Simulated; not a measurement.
TiAl$_{3}$: single-point calculation

The run: single-point calculation of TiAl$_{3}$ (12 atoms in the cell). Method and program: DFT PBE, scalar-relativistic, plane waves, PAW, no spin polarisation.

The structure derives from a Materials Project entry. It belongs to a series of runs on one base structure; here: the reference on a denser mesh. Figures and captions count atoms from 1; the log counts them from 0 in places.

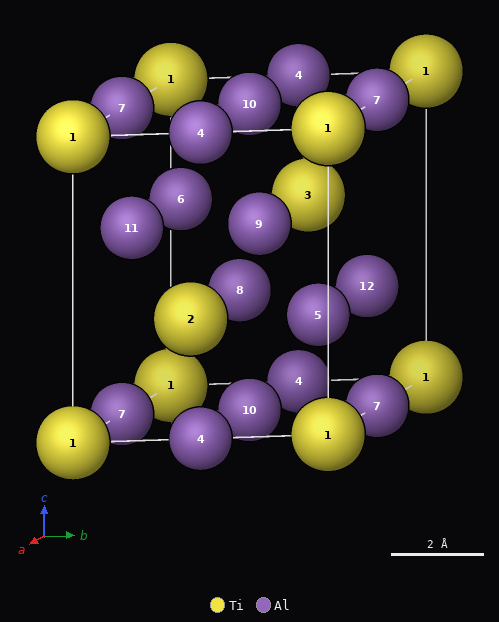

**Figure 1.** The structure as given in the input (spheres-only view of the cell of the calculation, seen slightly off an axis; atoms are numbered from 1 in the order of the input). An atom can appear more than once, as a periodic image.

**The input**
```yaml
crystal:
  lattice:
    - [5.6281834858, 0.0, 0.0]
    - [-2.8140917429, 4.8741498758, 0.0]
    - [0.0, 0.0, 6.8930888595]
  atoms:
    - { symbol: Ti, position: [0.0, 0.0, 0.0] }
    - { symbol: Ti, position: [0.6666666667, 0.3333333333, 0.3333333333] }
    - { symbol: Ti, position: [0.3333333333, 0.6666666667, 0.6666666667] }
    - { symbol: Al, position: [1.0, 0.5, 0.0] }
    - { symbol: Al, position: [0.6666666667, 0.8333333333, 0.3333333333] }
    - { symbol: Al, position: [0.3333333333, 0.1666666667, 0.6666666667] }
    - { symbol: Al, position: [0.5, 1.0, 1.0] }
    - { symbol: Al, position: [0.1666666667, 0.3333333333, 0.3333333333] }
    - { symbol: Al, position: [0.8333333333, 0.6666666667, 0.6666666667] }
    - { symbol: Al, position: [0.5, 0.5, 1.0] }
    - { symbol: Al, position: [0.8333333333, 0.1666666667, 0.6666666667] }
    - { symbol: Al, position: [0.1666666667, 0.8333333333, 0.3333333333] }
basis:
  ecutwfc: 420
kpoints:
  mp_grid: { grid: [9, 9, 12] }
hamiltonian:
  xc: pbe
scf:
  occupations: { method: gaussian, width: 0.1 }
output:
  forces: true
  stress: true
  eigenvalues: true
```

Hardware: 4 threads of Arm Neoverse V1, 24 GiB of memory available, shared host.

Command:
```bash
dft run input.yaml --threads 4 --pin off --max-ram 11264MiB --backend cpu --events-out ev --progress --plain --runs-dir out
```

**Log**
```
Engine: dft, aarch64-unknown-linux-gnu
Pseudopotentials: kind: paw
Pseudopotential: Ti, paw, valence charge 12, recommended cutoff 420 eV (normal), Ti.paw
Pseudopotential: Al, paw, valence charge 3, recommended cutoff 420 eV (normal), Al.paw
Functional definition: PBE
  parameter kappa = 0.804
  parameter beta = 0.06672455060314922
  exchange = pbe_x(kappa = kappa, mu = beta*pi^2/3)
  correlation = pbe_c(beta = beta)
Crystal: 12 atoms, lattice volume = 189.095 Å³
Basis set: ecut = 420 eV, 3695 PW (Γ), exchange–correlation on 80×80×96 points (8 copies of the dense FFT grid, shifted against one another)
Bands: 44, of which v1, the nominal top of the filled ones, is band 32 counted from 1 (31 counted from 0)
Symmetry: 36 space group operations
Space group: Pm-3m (ITA 221), of the structure as read, at distance tolerance 5.7e-5 Å
k-points: 119 of 972
Non-local potential: Ti, projectors of the file, l = 0: 3, l = 1: 2, l = 2: 3, l = 3: 1
Non-local potential: Al, projectors of the file, l = 0: 2, l = 1: 2, l = 2: 1
PAW form: soft (Blöchl's): semilocal exchange-correlation on the pseudo side does not see the compensation charge
PAW one-centre angular grid: Ti, 590 points (default); XC on 64 Gauss nodes
PAW one-centre angular grid: Al, 110 points (default); XC on 64 Gauss nodes
Initial density: superposition of atomic densities (neutral atoms: chi_scale 0, normalization atom), corrected by the library's trained network
Initial wavefunctions: pseudopotential atomic-orbital guess
Functional: x = pbe(κ = 0.804, μ = 0.2195149727645171), c = pbe(β = 0.06672455060314922)
SCF iter   1: F=—  HF=-12340.965086 eV  |F-HF|=—  |Δ(HF+E_count)|=         —  Δρ=2.52e-3  dr2=2.64e-2  ethr=1.77e-3  ⟨swp⟩=7.2  Hψ=24925  notcnv=0
preconditioner: auto → Kerker (q_TF=auto, 2.272 Å⁻¹)  [metal: Δε(μ)=0.010 eV  Ē_g=5.327 eV  σ=0.100 eV  W_gap=0.06  n_scr=40 (ndim 8)  ℏωp=16.9 eV  f_vac=0.000  D(μ)=6.66/eV (n_scr^D=52)]
SCF iter   2: F=—  HF=-12340.964768 eV  |F-HF|=—  |Δ(HF+E_count)|=   3.18e-4  Δρ=1.09e-3  dr2=3.68e-3  ethr=4.20e-5  ⟨swp⟩=1.4  Hψ=6246  notcnv=0  defer=1
SCF iter   3: F=—  HF=-12340.964453 eV  |F-HF|=—  |Δ(HF+E_count)|=   3.15e-4  Δρ=3.71e-4  dr2=4.93e-4  ethr=5.85e-6  ⟨swp⟩=2.4  Hψ=7100  notcnv=0  defer=1
SCF iter   4: F=—  HF=-12340.964381 eV  |F-HF|=—  |Δ(HF+E_count)|=   7.18e-5  Δρ=4.88e-5  dr2=5.42e-6  ethr=7.83e-7  ⟨swp⟩=2.1  Hψ=6534  notcnv=0  defer=1
SCF iter   5: F=—  HF=-12340.964601 eV  |F-HF|=—  |Δ(HF+E_count)|=   2.20e-4  Δρ=1.33e-5  dr2=3.20e-7  ethr=8.60e-9  ⟨swp⟩=2.0  Hψ=7156  notcnv=0  defer=1
SCF iter   6: F=-12340.964601 eV  HF=-12340.964601 eV  |F-HF|=3.26e-10  |Δ(HF+E_count)|=   1.12e-8  Δρ=1.51e-6  dr2=2.83e-9  ethr=1.59e-10  ⟨swp⟩=9.0  Hψ=19733  notcnv=0
the search or the solves at the SCF's close seem to have found levels that the self-consistency loop had missed (the run counts 1). By its estimate they hold under 1e-12 electrons; where the run keeps them, the occupations were computed again with them
SCF 1 converged in 6 iterations: F = -12340.964601 eV  dr2 = 2.83e-9
  greatest PAW one-centre occupation: 0.999 electrons in one spin orbital (limit 2), on the Ti atom at site 2 (counted from 0), in its partial waves of l = 0
```

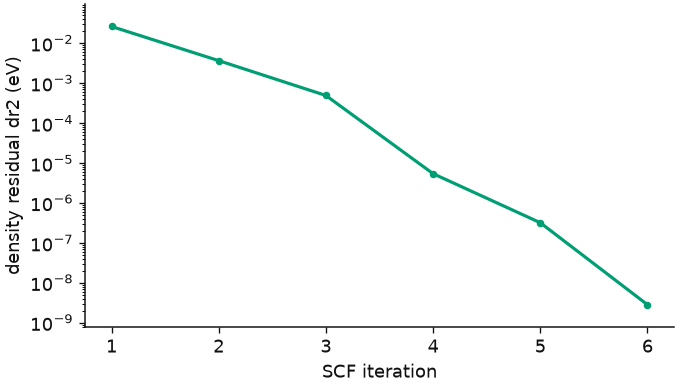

**Figure 2.** Convergence of the self-consistent field: density residual dr2 against the SCF iteration. The residual falls at every step.

```
SCF converged after 6 iterations
Free energy (F): -12340.964601 eV
Harris-Foulkes:  -12340.964601 eV  (|F-HF|=3.26e-10)
Internal energy: -12340.931168 eV  (E = F + TS)
E sigma→0 (E₀):  -12340.947884 eV
Entropy (-TS):   -0.033433 eV (-2.786 meV/atom)
Fermi energy:    10.271358 eV
--- Per-component energies (eV) ---
  E_band       = -451.823370
  E_kinetic    = 1033.570994
  E_local      = -3579.508668  (includes V_loc(G=0)·N_el)
  E_nonlocal   = 121.289094
  E_hartree    = 1577.895854
  E_xc         = -654.417448
  E_vxc        = -632.357351  (∫ρ·V_xc dr)
  E_paw        = -7352.897328  (= ΣΔE_a)
  E_vpaw       = -550.610416  (= ΣTr[D̂ρ^β])
  E_aug_tail   = 0.000360  (compensation charges beyond the density's cutoff)
  E_ewald      = -3486.864026
  E_smearing   = -0.033433  (= −TS)
  E_closure    = -0.000000  (closes the sum)
  Σ components = -12340.964601   (vs F -12340.964601, Δ=0.00e0)
--- Forces (eV/Å), atoms counted from 1 ---
  atom   1  Ti     0.00000000    -0.00000000     0.00000000
  atom   2  Ti     0.00000000     0.00000000     0.00000000
  atom   3  Ti     0.00000000     0.00000000     0.00000000
  atom   4  Al     0.00000000     0.00000000    -0.00000000
  atom   5  Al    -0.00000000     0.00000000     0.00000000
  atom   6  Al     0.00000000    -0.00000000     0.00000000
  atom   7  Al     0.00000000     0.00000000     0.00000000
  atom   8  Al     0.00000000     0.00000000    -0.00000000
  atom   9  Al     0.00000000     0.00000000     0.00000000
  atom  10  Al     0.00000000     0.00000000    -0.00000000
  atom  11  Al     0.00000000     0.00000000     0.00000000
  atom  12  Al    -0.00000000    -0.00000000    -0.00000000
  max |Σ_I F_I| component: 7.45e-26 eV/Å
--- Stress (GPa, compression-positive) ---
        0.013340       0.000000       0.000000
       -0.000000       0.013340       0.000000
       -0.000000       0.000000       0.043354
  P = ⅓ Tr σ = 0.0233 GPa (0.233 kbar)
--- Band table (eV; the first three rows and the last of 119) ---
  k-point 0: bands = ["-46.7151", "-46.7136", "-46.7136", "-23.0311", "-23.0311", "-23.0298", "-23.0298", "-23.0298", "-23.0298", "-23.0199", "-23.0192", "-23.0192", "-0.4639", "2.4734", "2.4734", "5.1909", "5.1909", "5.1909", "5.1909", "5.8421", "5.8421", "7.1974", "7.1974", "7.6415", "7.6415", "7.6415", "7.6415", "8.0987", "8.1005", "8.1005", "8.8879", "8.8879", "10.4099", "10.4108", "10.4108", "10.9861", "11.4994", "11.4994", "11.4994", "11.4994", "11.5473", "11.5473", "13.1040", "13.1040"]
  k-point 1: bands = ["-46.7151", "-46.7137", "-46.7134", "-23.0319", "-23.0307", "-23.0307", "-23.0302", "-23.0287", "-23.0287", "-23.0201", "-23.0193", "-23.0193", "-0.4416", "2.0434", "2.9219", "5.1533", "5.1533", "5.2488", "5.2488", "5.8496", "5.8722", "7.0862", "7.0862", "7.4033", "7.4033", "7.9004", "7.9004", "8.0048", "8.2247", "8.2247", "8.2998", "9.5028", "10.3988", "10.3988", "10.4437", "11.0960", "11.4514", "11.4514", "11.4704", "11.5147", "11.5147", "11.5570", "13.0418", "13.0418"]
  k-point 2: bands = ["-46.7150", "-46.7139", "-46.7133", "-23.0326", "-23.0315", "-23.0315", "-23.0291", "-23.0276", "-23.0276", "-23.0205", "-23.0196", "-23.0196", "-0.3750", "1.6368", "3.3833", "5.1330", "5.1330", "5.3294", "5.3294", "5.9015", "5.9236", "6.8528", "6.8528", "7.1934", "7.1934", "7.7554", "7.7678", "8.1717", "8.1717", "8.4915", "8.4915", "10.1170", "10.3658", "10.3658", "10.5098", "11.2915", "11.3608", "11.3608", "11.4142", "11.5089", "11.5089", "11.5521", "13.0030", "13.0030"]
  k-point 118: bands = ["-46.7140", "-46.7140", "-46.7140", "-23.0367", "-23.0367", "-23.0367", "-23.0222", "-23.0222", "-23.0222", "-23.0221", "-23.0221", "-23.0221", "1.9507", "1.9507", "1.9507", "2.8502", "2.8502", "2.8502", "6.8790", "6.8790", "6.8790", "7.3878", "7.3878", "7.3878", "7.6076", "7.6076", "7.6076", "8.8179", "8.8179", "8.8179", "10.7612", "10.7612", "10.7612", "11.2441", "11.2441", "11.2441", "11.4842", "11.4842", "11.4842", "11.6530", "11.6530", "11.6530", "12.4881", "12.4881"]
```

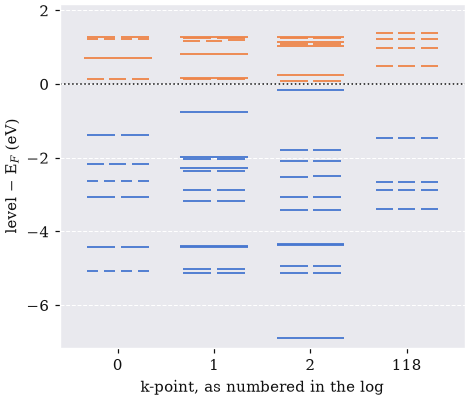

**Figure 3.** Kohn–Sham levels near the Fermi level (dotted) at the few k-points that the log prints; levels within 0.02 eV of each other stand side by side. The system is metallic on the full mesh.

**Summary**

| quantity | value |
| --- | --- |
| outcome | converged |
| space group (tolerance 0.01 Å) | Pm-3m (221) |
| electrons treated | 63 |
| free energy | −12340.9646 eV |
| Fermi energy | 10.271 eV |
| gap on the k-point mesh | none (metallic) |
| pressure | 0.02 GPa |
| largest force (length of the vector) | under 0.001 eV/Å |
| wall time | 17 s (CPU time 66 s) |
| peak memory | 1 GiB |
